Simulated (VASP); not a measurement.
# Where the states of PbF₂ lie

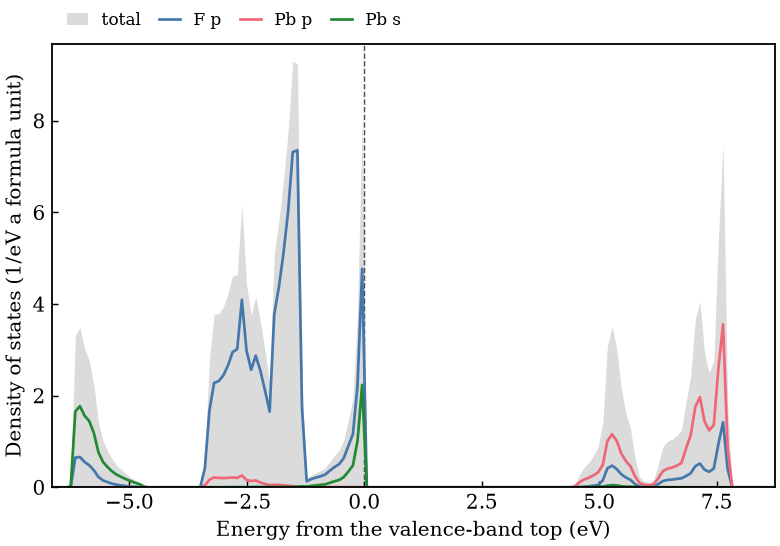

Fluorocronite (PbF₂) in the cubic space group Fm3̄m; a = 5.993 Å. Calculated in VASP with the PBE functional (10 × 10 × 10 k-points). The cell was relaxed with PBE. Zero is the top of the valence band.

A gap of 4.43 eV parts the filled from the empty states on this mesh. The filled states reach without a break from zero down to about −3.4 eV and hold 12 electrons a formula unit; taken together they are mostly F p (about 70 %). The next group, from −6.2 to −4.8 eV, holds 2 electrons: mostly Pb s (about 55 %), then F p (15 %). The run's other 14 electrons a formula unit lie deeper. In the first eV above the gap the states are mainly Pb p (about 35 %). Gaps from PBE tend to be too small. Shares are parts of the total, and like the curves by orbital they count only what lies inside spheres round the atoms. No spin–orbit coupling is included, which for Pb changes the states noticeably. PbF₂ is reported in other crystal structures too.

The run (VASP, SCF and DOS, PBE, PbF2, 3 atoms, k-mesh 10×10×10, cutoff 520 eV) took 58 s on 2 MPI ranks of AMD EPYC 7R43 (Zen 3), shared host.
